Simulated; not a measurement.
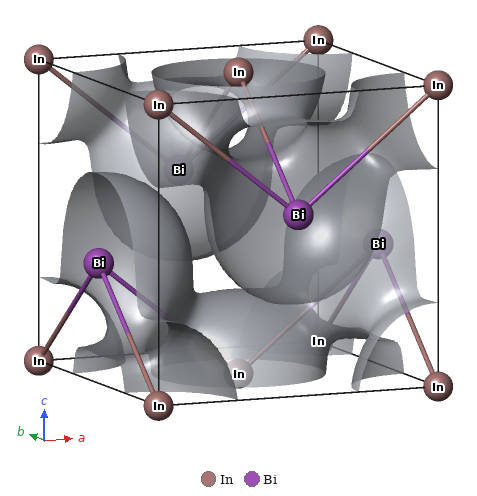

Figure. InBi. Isosurface of the valence electron density at 0.15 e/Å³ (grey), seen slightly off an axis. Sticks mark near contacts.

Space group P4/nmm.

The calculation used DFT PBEsol, scalar-relativistic, plane waves, PAW.

In a PAW calculation such maps are meaningful between the atoms, not at the nuclei.

What does this surface tell about the bonding?

At this value the density is joined into sheets; it holds about 90 % of the electrons treated as valence (semicore included). It bridges the sampled In–Bi (3.13 Å) contacts, where the density stays above the isovalue. On the grid the lowest density along these lines, outside the cores, is 0.21 e/Å³ (In–Bi, 3.13 Å).

Does the calculation give a band gap?

It is metallic or semimetallic at this level of theory: no gap opens.

How much charge does the calculation move between the atoms?

Electrons move from In towards Bi. Bader charges: In +0.17 and Bi −0.17 e.

Cost: the PBEsol single point behind this (4 atoms in its input) took 1.8 min on 2 threads of Intel Xeon at 2.5 GHz (Skylake/Cascade Lake), with a peak memory of 0.84 GiB. The host was shared, so the time is rough. The program was a development build.
